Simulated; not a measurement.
**Single-point calculation of Ge3P2**

The run: single-point calculation of Ge3P2 (5 atoms in the cell). Method and program: DFT, PBE, plane waves, PAW, no spin polarisation.

The structure was made by a generator, so it may or may not be a known phase. Figures and captions count atoms from 1; the log counts them from 0 in places.

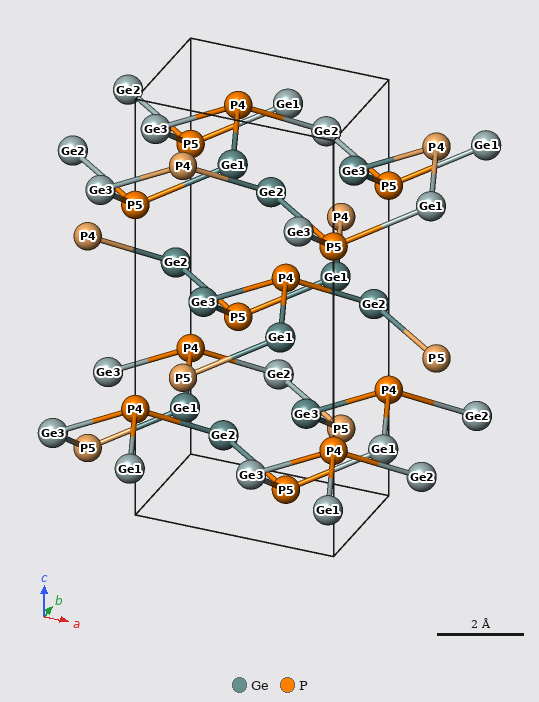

**Figure 1.** The structure (ball-and-stick view of the cell 3 times as large as that of the calculation, set on its symmetry axes, seen slightly off an axis; neighbours outside the cell are drawn fainter; atoms are numbered from 1 in the order of the input). Near neighbours in the crystal (not all of them lie inside the picture): Ge has 2 P at 2.46 Å; P has 3 Ge at 2.46 Å.

### Input
```yaml
crystal:
  lattice:
    - [3.1024933768, 1.7912253863, 3.3188834169]
    - [-3.1024933768, 1.7912253863, 3.3188834169]
    - [0.0, -3.5824507725, 3.3188834169]
  atoms:
    - { symbol: Ge, position: [0.2314435321, 0.7685564679, 0.5] }
    - { symbol: Ge, position: [0.5, 0.2314435321, 0.7685564679] }
    - { symbol: Ge, position: [0.7685564679, 0.5, 0.2314435321] }
    - { symbol: P, position: [0.2545635093, 0.2545635093, 0.2545635093] }
    - { symbol: P, position: [0.7454364907, 0.7454364907, 0.7454364907] }
basis:
  ecutwfc: 420
  precision: f64
kpoints:
  mp_grid: { grid: [9, 9, 9] }
hamiltonian:
  xc: pbe
scf:
  occupations: { method: gaussian, width: 0.1 }
  eigensolver: { kind: davidson }
output:
  forces: true
  eigenvalues: true
  stress: true
```

Hardware: 1 thread of Intel Xeon (Granite Rapids), 192 GiB of memory available, shared host.

Launch command:
```bash
dft run input.yaml --threads 1 --pin off --max-ram 2048MiB --backend cpu --events-out ev --progress --plain --runs-dir out
```

### What the program printed
```
Engine: dft, x86_64-unknown-linux-gnu
Pseudopotentials: kind: paw
Pseudopotential: Ge, paw, valence charge 14, recommended cutoff 420 eV (normal), Ge.paw
Pseudopotential: P, paw, valence charge 5, recommended cutoff 420 eV (normal), P.paw
Functional definition: PBE
  parameter kappa = 0.804
  parameter beta = 0.06672455060314922
  exchange = pbe_x(kappa = kappa, mu = beta*pi^2/3)
  correlation = pbe_c(beta = beta)
Crystal: 5 atoms, lattice volume = 110.663 Å³
Basis set: ecut = 420 eV, 2171 PW (Γ), exchange–correlation on 72×72×72 points (8 copies of the dense FFT grid, shifted against one another)
Bands: 32, of which v1, the nominal top of the filled ones, is band 26 counted from 1 (25 counted from 0)
Symmetry: 6 space group operations
Space group: R32 (ITA 155), of the structure as read, at distance tolerance 4.8e-5 Å
k-points: 85 of 729 (time reversal used)
Non-local potential: Ge, projectors of the file, l = 0: 2, l = 1: 2, l = 2: 3, l = 3: 1
Non-local potential: P, projectors of the file, l = 0: 2, l = 1: 2, l = 2: 2
PAW form: soft (Blöchl's): semilocal exchange-correlation on the pseudo side does not see the compensation charge
PAW one-centre angular grid: Ge, 590 points (default); XC on 64 Gauss nodes
PAW one-centre angular grid: P, 110 points (default); XC on 64 Gauss nodes
Initial density: superposition of atomic densities (neutral atoms: chi_scale 0, normalization atom), corrected by the library's trained network
Initial wavefunctions: pseudopotential atomic-orbital guess
Functional: x = pbe(κ = 0.804, μ = 0.2195149727645171), c = pbe(β = 0.06672455060314922)
SCF iter   1: F=—  HF=-14394.676679 eV  |F-HF|=—  |Δ(HF+E_count)|=         —  Δρ=1.86e-3  dr2=3.05e-3  ethr=1.77e-3  ⟨swp⟩=6.4  Hψ=11014  notcnv=0
preconditioner: auto → LDOS  [metal: Δε(μ)=0.008 eV  Ē_g=18.966 eV  σ=0.100 eV  W_gap=0.05  n_scr=20 (ndim 8)  ℏωp=25.5 eV  f_vac=0.032  D(μ)=1.79/eV (n_scr^D=6)  β→1.0]
SCF iter   2: F=—  HF=-14394.678630 eV  |F-HF|=—  |Δ(HF+E_count)|=   1.95e-3  Δρ=4.22e-4  dr2=3.86e-4  ethr=5.86e-6  ⟨swp⟩=3.5  Hψ=7255  notcnv=0  defer=6
SCF iter   3: F=—  HF=-14394.678624 eV  |F-HF|=—  |Δ(HF+E_count)|=   5.88e-6  Δρ=2.31e-4  dr2=1.26e-4  ethr=7.41e-7  ⟨swp⟩=3.9  Hψ=6723  notcnv=0  defer=6
SCF iter   4: F=—  HF=-14394.678596 eV  |F-HF|=—  |Δ(HF+E_count)|=   2.81e-5  Δρ=7.66e-5  dr2=1.31e-5  ethr=2.43e-7  ⟨swp⟩=3.0  Hψ=5626  notcnv=0  defer=4
iter 5 solved again at ethr=8.33e-10 eV; its pass at ethr=2.52e-8 eV (dr2=4.33e-7 eV) is discarded
SCF iter   5: F=—  HF=-14394.678595 eV  |F-HF|=—  |Δ(HF+E_count)|=   1.09e-6  Δρ=1.57e-5  dr2=3.60e-7  ethr=8.33e-10  ⟨swp⟩=4.0  Hψ=12674  notcnv=0
eigensolver tolerance schedule: the retry pair's looser diagonalisation over-reported the residual by 0.20 of it (diagonalisation noise at 0.21 of the residual, at the tolerance the schedule requests for it); recorded, not acted on — ethr = c·dr2/N_el stays at c = 1.0e-1
SCF iter   6: F=-14394.678595 eV  HF=-14394.678595 eV  |F-HF|=3.72e-8  |Δ(HF+E_count)|=   4.78e-9  Δρ=4.17e-6  dr2=1.88e-8  ethr=6.93e-10  ⟨swp⟩=3.0  Hψ=6987  notcnv=0
the search or the solves at the SCF's close may have found levels that the self-consistency loop had missed (the run counts none). By its estimate they hold under 1e-12 electrons; where the run keeps them, the occupations were computed again with them
SCF 1 converged in 6 iterations: F = -14394.678595 eV  dr2 = 1.88e-8
  Residual-converged pass: ⟨swp⟩=3.9  Hψ=6008  notcnv=0  max |occ|·‖R‖ = 6.4e-6 eV (tolerance 6.7e-6 eV)  dr2=1.84e-8  dr2_onsite=3.16e-8  max |Δocc| = 4.9e-9
  greatest PAW one-centre occupation: 0.998 electrons in one spin orbital (limit 2), on the Ge atom at site 0 (counted from 0), in its partial waves of l = 2
SCF converged after 6 iterations
Free energy (F): -14394.678595 eV
Harris-Foulkes:  -14394.678595 eV  (|F-HF|=3.72e-8)
Internal energy: -14394.669657 eV  (E = F + TS)
E sigma→0 (E₀):  -14394.674126 eV
Entropy (-TS):   -0.008938 eV (-1.788 meV/atom)
Fermi energy:    7.576999 eV
--- Per-component energies (eV) ---
  E_band       = -470.104806
  E_kinetic    = 466.510957
  E_local      = -7829.013682  (includes V_loc(G=0)·N_el)
  E_nonlocal   = 1313.259823
  E_hartree    = 3411.871192
  E_xc         = -347.142305
  E_vxc        = -311.515962  (∫ρ·V_xc dr)
  E_paw        = -7186.995435  (= ΣΔE_a)
  E_vpaw       = -933.075781  (= ΣTr[D̂ρ^β])
  E_aug_tail   = 0.000798  (compensation charges beyond the density's cutoff)
  E_ewald      = -4223.161004
  E_smearing   = -0.008938  (= −TS)
  E_closure    = -0.000000  (closes the sum)
  Σ components = -14394.678595   (vs F -14394.678595, Δ=0.00e0)
--- Forces (eV/Å), atoms counted from 1 ---
  atom   1  Ge     0.00054790     0.00000000    -0.00000000
  atom   2  Ge    -0.00027395     0.00047450    -0.00000000
  atom   3  Ge    -0.00027395    -0.00047450     0.00000000
  atom   4  P     -0.00000000    -0.00000000    -0.00297773
  atom   5  P     -0.00000000     0.00000000     0.00297773
  max |Σ_I F_I| component: 2.78e-16 eV/Å
--- Stress (GPa, compression-positive) ---
       -0.032461       0.000000      -0.000000
        0.000000      -0.032461       0.000000
       -0.000000       0.000000      -0.006244
  P = ⅓ Tr σ = -0.0237 GPa (-0.237 kbar)
--- Band table (eV; the first three rows and the last of 85) ---
  k-point 0: bands = ["-17.2040", "-17.1803", "-17.1722", "-17.1722", "-17.1574", "-17.1574", "-17.1475", "-17.1412", "-17.1412", "-17.1321", "-17.1321", "-17.1303", "-17.0949", "-17.0949", "-17.0923", "-5.6315", "-2.3748", "-0.0518", "-0.0518", "1.6637", "3.2904", "3.2904", "4.5230", "5.2397", "5.7749", "5.7749", "7.9376", "7.9376", "9.4332", "9.9879", "11.0332", "11.0332"]
  k-point 1: bands = ["-17.2034", "-17.1802", "-17.1732", "-17.1713", "-17.1585", "-17.1570", "-17.1471", "-17.1417", "-17.1414", "-17.1334", "-17.1314", "-17.1302", "-17.0954", "-17.0945", "-17.0910", "-5.5639", "-2.5022", "-0.3009", "0.1322", "1.6406", "3.1720", "3.7817", "4.1576", "5.2061", "5.6246", "6.2272", "7.8452", "8.1017", "9.1897", "10.1029", "10.8977", "11.1710"]
  k-point 2: bands = ["-17.2015", "-17.1805", "-17.1737", "-17.1712", "-17.1598", "-17.1573", "-17.1463", "-17.1425", "-17.1418", "-17.1350", "-17.1323", "-17.1290", "-17.0957", "-17.0937", "-17.0887", "-5.3632", "-2.8759", "-0.5327", "0.3274", "1.5673", "3.2040", "3.6590", "4.4357", "5.2360", "5.5363", "6.6682", "7.4847", "8.6413", "9.1009", "10.0369", "10.8120", "11.4568"]
  k-point 84: bands = ["-17.1884", "-17.1781", "-17.1768", "-17.1744", "-17.1589", "-17.1580", "-17.1457", "-17.1456", "-17.1397", "-17.1351", "-17.1340", "-17.1292", "-17.0957", "-17.0948", "-17.0916", "-3.7247", "-3.2084", "-1.6548", "-0.9070", "-0.5139", "2.7094", "3.0240", "3.5009", "7.4806", "8.0885", "8.4503", "9.8491", "10.0966", "10.3987", "10.8687", "11.4105", "11.9248"]
```

### Key numbers

- outcome: converged
- space group (tolerance 0.01 Å): R32 (155)
- electrons treated: 52
- free energy: −14394.6786 eV
- Fermi energy: 7.577 eV
- gap on the k-point mesh: none (metallic)
- pressure: −0.02 GPa
- largest force (length of the vector): 0.003 eV/Å
- wall time: 20 s
- peak memory: 0.47 GiB

### Remarks

Settings chosen away from the usual ones: scf.eigensolver.kind set to davidson; basis.precision set to f64.
